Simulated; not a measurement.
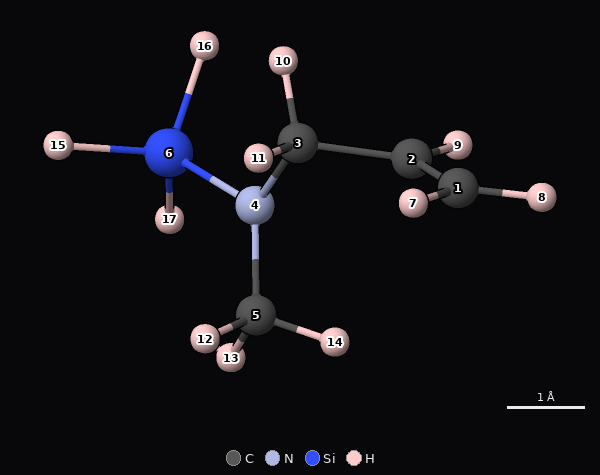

**Figure 1.** The structure as given in the input (ball-and-stick view, seen at a tilt; atoms are numbered from 1 in the order of the input). Bond lengths as drawn: C–C 1.34 to 1.51 Å, C–H 1.10 to 1.12 Å, C–N 1.45 to 1.46 Å, H–Si 1.50 to 1.52 Å and N–Si 1.75 Å.

# Geometry relaxation of C₄H₁₁NSi (part 1 of 2)

C₄H₁₁NSi, computed with RKS PBE0-D4/def2-TZVP.

The geometry: PBE-D4/def2-SVP start. Figures and captions count atoms from 1; the log counts them from 0 in places.

What the program printed:
```
Functional definition: PBE0
  name "PBE0"
  cite "Adamo & Barone, J. Chem. Phys. 110, 6158 (1999) doi:10.1063/1.478522"
  cite "Perdew, Burke & Ernzerhof, Phys. Rev. Lett. 77, 3865 (1996) doi:10.1103/PhysRevLett.77.3865"
  parent pbe
  parameter a = 0.25
  parameter kappa = 0.804
  parameter beta = 0.06672455060314922
  exchange = (1 - a)*pbe_x(kappa = kappa, mu = beta*pi^2/3) + a*exact_x
  correlation = pbe_c(beta = beta)
1627 factors; their error is unknown
mean field evaluation 1: about -13675.9234 eV, gradient 6.7e1 eV
mean field evaluation 2: about -13664.6973 eV, gradient 9.5e1 eV
mean field evaluation 4: about -13686.1924 eV, gradient 5.9e0 eV
mean field evaluation 8: about -13686.2660 eV, gradient 1.6e-1 eV
mean field evaluation 16: about -13686.2852 eV, gradient 5.2e-4 eV
mean field -13686.28520546 eV, -502.9617044033 hartree, gradient 3.3e-5 eV, S^2 0.000000; 0 other end points of the search recorded, 0 dependent functions left out
the calculation of the forces begins
reference -13686.28524536 eV, -502.9617058695 hartree; 28, 28 occupied and 230, 230 virtual orbitals, 1627 factors
relax step   1: F+E_penalty+E_count = -13686.61280978 eV  Δ(F+E_penalty+E_count) = +0.000e0 eV  max|allowed force component| = 5.036e-1 eV/Å  Δτ_max = 0.0000 Å  (31 SCF iters, accepted)
these checks for a lower state are left out or cut short: starts, cluster_reference, orbital_swaps, neighbouring_geometries, increment
1627 factors; their error is unknown
mean field -13686.36048846 eV, -502.9644710025 hartree, gradient 9.1e-6 eV, S^2 0.000000; 0 other end points of the search recorded, 0 dependent functions left out
the calculation of the forces begins
reference -13686.36052801 eV, -502.9644724561 hartree; 28, 28 occupied and 230, 230 virtual orbitals, 1627 factors
relax step   2: F+E_penalty+E_count = -13686.69088226 eV  Δ(F+E_penalty+E_count) = -7.807e-2 eV  max|allowed force component| = 2.636e-1 eV/Å  Δτ_max = 0.0460 Å  (33 SCF iters, accepted)
these checks for a lower state are left out or cut short: starts, cluster_reference, orbital_swaps, neighbouring_geometries, increment
1627 factors; their error is unknown
mean field evaluation 32: about -13686.3671 eV, gradient 6.2e-3 eV
mean field -13686.36705776 eV, -502.9647124197 hartree, gradient 9.2e-6 eV, S^2 0.000000; 0 other end points of the search recorded, 0 dependent functions left out
the calculation of the forces begins
reference -13686.36709715 eV, -502.9647138675 hartree; 28, 28 occupied and 230, 230 virtual orbitals, 1627 factors
relax step   3: F+E_penalty+E_count = -13686.69851603 eV  Δ(F+E_penalty+E_count) = -7.634e-3 eV  max|allowed force component| = 6.201e-2 eV/Å  Δτ_max = 0.0245 Å  (33 SCF iters, accepted)
these checks for a lower state are left out or cut short: starts, cluster_reference, orbital_swaps, neighbouring_geometries, increment
1627 factors; their error is unknown
mean field -13686.36705898 eV, -502.9647124646 hartree, gradient 9.3e-6 eV, S^2 0.000000; 0 other end points of the search recorded, 0 dependent functions left out
the calculation of the forces begins
reference -13686.36709837 eV, -502.9647139124 hartree; 28, 28 occupied and 230, 230 virtual orbitals, 1627 factors
relax step   4: F+E_penalty+E_count = -13686.69851668 eV  Δ(F+E_penalty+E_count) = -6.508e-7 eV  max|allowed force component| = 6.159e-2 eV/Å  Δτ_max = 0.0008 Å  (34 SCF iters, accepted)
these checks for a lower state are left out or cut short: starts, cluster_reference, orbital_swaps, neighbouring_geometries, increment
1627 factors; their error is unknown
mean field -13686.36586610 eV, -502.9646686271 hartree, gradient 9.4e-6 eV, S^2 0.000000; 0 other end points of the search recorded, 0 dependent functions left out
the calculation of the forces begins
reference -13686.36590542 eV, -502.9646700722 hartree; 28, 28 occupied and 230, 230 virtual orbitals, 1627 factors
relax step   5: F+E_penalty+E_count = -13686.69757863 eV  Δ(F+E_penalty+E_count) = +9.380e-4 eV  max|allowed force component| = 1.169e-1 eV/Å  Δτ_max = 0.0322 Å  (32 SCF iters, rejected (line search))
these checks for a lower state are left out or cut short: starts, cluster_reference, orbital_swaps, neighbouring_geometries, increment
1627 factors; their error is unknown
mean field -13686.36780608 eV, -502.9647399203 hartree, gradient 9.3e-6 eV, S^2 0.000000; 0 other end points of the search recorded, 0 dependent functions left out
the calculation of the forces begins
reference -13686.36784545 eV, -502.9647413671 hartree; 28, 28 occupied and 230, 230 virtual orbitals, 1627 factors
relax step   6: F+E_penalty+E_count = -13686.69934856 eV  Δ(F+E_penalty+E_count) = -8.319e-4 eV  max|allowed force component| = 9.367e-3 eV/Å  Δτ_max = 0.0140 Å  (32 SCF iters, accepted)
these checks for a lower state are left out or cut short: starts, cluster_reference, orbital_swaps, neighbouring_geometries, increment
1627 factors; their error is unknown
mean field -13686.36777643 eV, -502.9647388305 hartree, gradient 9.3e-6 eV, S^2 0.000000; 0 other end points of the search recorded, 0 dependent functions left out
the calculation of the forces begins
reference -13686.36781580 eV, -502.9647402773 hartree; 28, 28 occupied and 230, 230 virtual orbitals, 1627 factors
relax step   7: F+E_penalty+E_count = -13686.69938085 eV  Δ(F+E_penalty+E_count) = -3.229e-5 eV  max|allowed force component| = 1.212e-2 eV/Å  Δτ_max = 0.0099 Å  (32 SCF iters, accepted)
these checks for a lower state are left out or cut short: starts, cluster_reference, orbital_swaps, neighbouring_geometries, increment
1627 factors; their error is unknown
mean field evaluation 64: about -13686.3510 eV, gradient 3.8e-4 eV
mean field -13686.36778944 eV, -502.9647393088 hartree, gradient 9.3e-6 eV, S^2 0.000000; 0 other end points of the search recorded, 0 dependent functions left out
the calculation of the forces begins
reference -13686.36782881 eV, -502.9647407555 hartree; 28, 28 occupied and 230, 230 virtual orbitals, 1627 factors
relax step   8: F+E_penalty+E_count = -13686.69940889 eV  Δ(F+E_penalty+E_count) = -2.804e-5 eV  max|allowed force component| = 4.822e-3 eV/Å  Δτ_max = 0.0025 Å  (32 SCF iters, accepted)
1627 factors; their error is unknown
mean field evaluation 96: about -13686.3678 eV, gradient 2.9e-5 eV
```

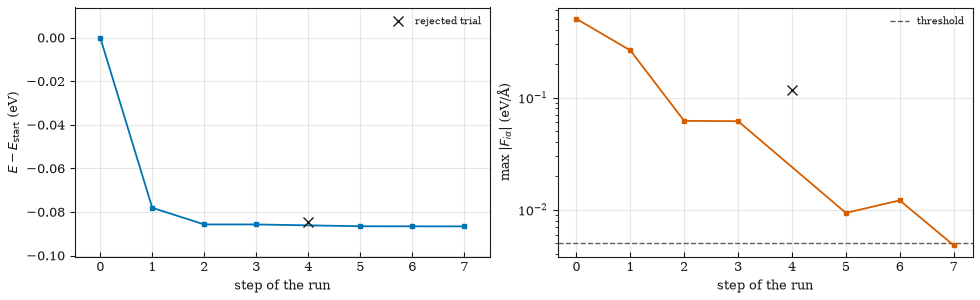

**Figure 2.** Progress of the relaxation, step by step (the first geometry is step 0 here and step 1 in the log).

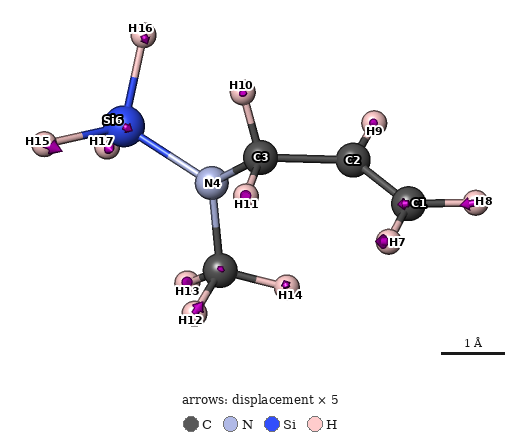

**Figure 3.** The starting structure with the displacements as pink arrows, magnified 5 times (ball-and-stick view, seen at a tilt). The two geometries are laid on each other by the best rigid fit. H15 moves most after the best rigid fit: 0.067 Å. By element the largest moves are H 0.067 Å, C 0.040 Å, Si 0.033 Å, N 0.015 Å. Distances before and after: N4–Si6 1.751 → 1.718 Å, Si6–H15 1.517 → 1.497 Å, C1–C2 1.344 → 1.325 Å, C3–H11 1.120 → 1.102 Å. Over 7 geometry steps the energy falls by 0.087 eV. The largest force component goes from 0.5 to 0.0048 eV/Å. The line search rejected the trial step at point 4 (counted from 0) and went back. (Atoms are counted from 1 in the order of the input.)

```
mean field -13686.36778944 eV, -502.9647393088 hartree, gradient 9.3e-6 eV, S^2 0.000000; 1 other end points of the search recorded, 0 dependent functions left out
the calculation of the forces begins
reference -13686.36782881 eV, -502.9647407555 hartree; 28, 28 occupied and 230, 230 virtual orbitals, 1627 factors
Total energy: -13686.69944825 eV, -502.9769275452 hartree
Atom 0 at    -0.635660    -0.716522    -2.609939 Å, force     0.002227     0.000980    -0.004670 eV/Å
Atom 1 at    -0.447102     0.204219    -1.676612 Å, force    -0.004316     0.001475     0.000480 eV/Å
Atom 2 at     0.620215     0.144456    -0.628550 Å, force     0.002221     0.003987     0.000904 eV/Å
Atom 3 at     0.076557     0.211676     0.713728 Å, force    -0.003773    -0.004822     0.001390 eV/Å
Atom 4 at    -0.697797    -0.946030     1.101246 Å, force    -0.000062     0.002605    -0.003017 eV/Å
Atom 5 at     0.798119     1.212887     1.909372 Å, force     0.000091     0.001872    -0.001699 eV/Å
Atom 6 at    -0.005362    -1.599335    -2.665501 Å, force    -0.001101    -0.000812     0.002939 eV/Å
Atom 7 at    -1.416621    -0.621921    -3.355588 Å, force     0.000837    -0.000973     0.000339 eV/Å
Atom 8 at    -1.097731     1.075257    -1.630259 Å, force    -0.000367    -0.001030     0.001564 eV/Å
Atom 9 at     1.297802     0.994931    -0.768646 Å, force     0.002110    -0.000782     0.001190 eV/Å
Atom 10 at     1.221547    -0.766930    -0.774378 Å, force     0.000737    -0.001280    -0.000208 eV/Å
Atom 11 at    -0.090218    -1.862542     1.145925 Å, force     0.001526    -0.000938    -0.001115 eV/Å
Atom 12 at    -1.142279    -0.788717     2.086386 Å, force     0.000242     0.000771     0.003444 eV/Å
Atom 13 at    -1.512443    -1.123770     0.392165 Å, force    -0.001478    -0.000296    -0.000809 eV/Å
Atom 14 at     2.014365     0.640608     2.568204 Å, force     0.000041    -0.000940     0.000565 eV/Å
Atom 15 at     1.203574     2.484088     1.253971 Å, force    -0.000490     0.000811    -0.000196 eV/Å
Atom 16 at    -0.205962     1.457346     2.978378 Å, force     0.001554    -0.000627    -0.001101 eV/Å
Dipole moment:    -0.046943    -0.136062    -0.107000 e Å
```

Trajectory as extended XYZ (Å, eV, eV/Å), 8 frames, from step=1 to step=8:
```
17
Properties=species:S:1:pos:R:3:forces:R:3 step=1 energy=-13686.61281
C    -0.6461   -0.7190   -2.6487    0.1170   0.3380   0.3843
C    -0.4518    0.2017   -1.6896   -0.2874  -0.2947  -0.4411
C     0.6261    0.1363   -0.6355    0.2917  -0.0413  -0.0557
N     0.0849    0.2002    0.7193    0.2468   0.1842   0.2844
C    -0.7019   -0.9569    1.1148   -0.1528  -0.2576   0.0431
Si    0.8134    1.2301    1.9337   -0.1985  -0.2633  -0.3185
H    -0.0035   -1.6141   -2.7213   -0.3498   0.5036   0.0540
H    -1.4437   -0.6137   -3.4010    0.4359  -0.0426   0.4205
H    -1.1178    1.0828   -1.6237    0.3533  -0.4880  -0.0644
H     1.3137    1.0008   -0.7758   -0.3506  -0.4035   0.0738
H     1.2440   -0.7844   -0.7938   -0.3415   0.4389   0.0964
H    -0.0961   -1.8951    1.1848   -0.2573   0.4950  -0.0422
H    -1.1714   -0.7849    2.1046    0.2482  -0.0481  -0.4801
H    -1.5189   -1.1497    0.3851    0.4120   0.1358   0.3489
H     2.0440    0.6691    2.6211   -0.2897   0.0994  -0.1890
H     1.2182    2.5133    1.2600   -0.0886  -0.2879   0.1299
H    -0.2122    1.4831    3.0057    0.2113  -0.0679  -0.2442
17
Properties=species:S:1:pos:R:3:forces:R:3 step=2 energy=-13686.69088
C    -0.6393   -0.7109   -2.6227    0.0214   0.0347   0.0370
C    -0.4518    0.2015   -1.6764   -0.0237  -0.0013  -0.0960
C     0.6220    0.1365   -0.6301    0.0434  -0.0019  -0.0044
N     0.0773    0.2054    0.7143    0.1905   0.1624   0.2228
C    -0.6966   -0.9519    1.1087   -0.0547  -0.0825   0.0111
Si    0.8042    1.2217    1.9174   -0.1683  -0.2118  -0.2636
H    -0.0045   -1.5955   -2.6884   -0.0976   0.1294   0.0100
H    -1.4220   -0.6062   -3.3716    0.1083  -0.0255   0.1133
H    -1.1054    1.0760   -1.6221    0.0994  -0.1402   0.0006
H     1.3036    0.9902   -0.7700   -0.1028  -0.1259   0.0140
H     1.2255   -0.7794   -0.7807   -0.1031   0.1387   0.0302
H    -0.0869   -1.8727    1.1717   -0.0815   0.1507  -0.0150
H    -1.1541   -0.7830    2.0912    0.0654  -0.0232  -0.1378
H    -1.5070   -1.1411    0.3899    0.1167   0.0291   0.1084
H     2.0213    0.6518    2.5850   -0.0626   0.0283  -0.0338
H     1.2078    2.4892    1.2457   -0.0138  -0.0567   0.0449
H    -0.2132    1.4684    2.9782    0.0630  -0.0043  -0.0416
```

Timing: the PBE0-D4/def2-TZVP relaxation behind this (17 atoms in its input) needed 61 s (wall time) on 4 threads of Arm Neoverse V1. Launch command: `dft run in.yaml --threads 4 --pin off --events-out ev --progress --plain --max-ram 11315MiB`. The host was shared with other jobs. The program was a development build.
